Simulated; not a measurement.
# Nb on the Ge site in Ge₃N₄: how the atoms around it move

Nb on the Ge site in Ge₃N₄, a crystal with space group P6₃/m: charge state −1, in a supercell of 56 atoms. The atoms were relaxed with PBEsol.

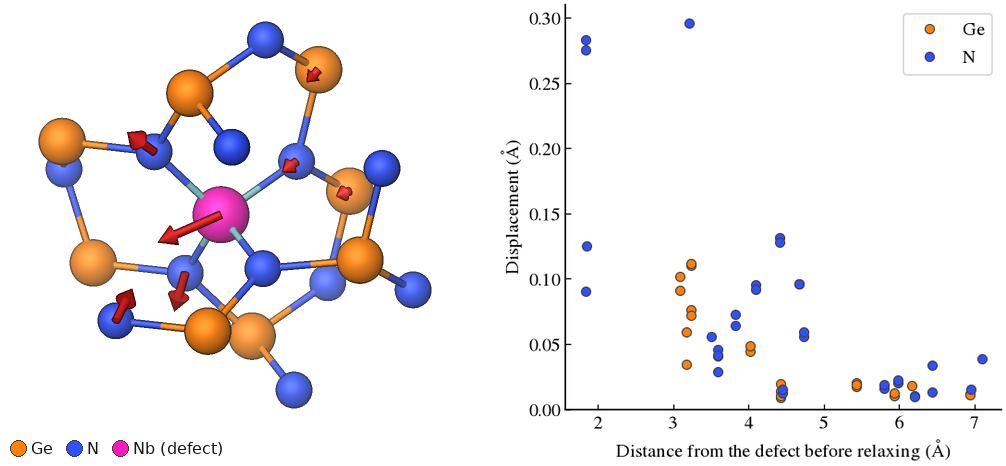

Left: the surroundings of the defect before relaxing, with arrows 3 times as long as the displacements. Right: how far each other atom moves.

The nearest neighbours of the Nb atom are four N. Their distance from it grows from 1.84 to 2.01 Å on average. They don't all do so alike: afterwards they lie between 1.95 and 2.15 Å away. Nb itself leaves the site's centre by 0.44 Å. The largest displacement of another atom is 0.30 Å; beyond 4.0 Å, half the shortest distance between a defect and its periodic image, no atom moves by more than 0.14 Å.

Run time: 3.6 min on 4 threads of Arm Neoverse V1, shared host (relaxation of atoms, PBEsol, NbGe23N32, 56 atoms, charge -1, k-mesh 1×1×1, cutoff 420 eV).
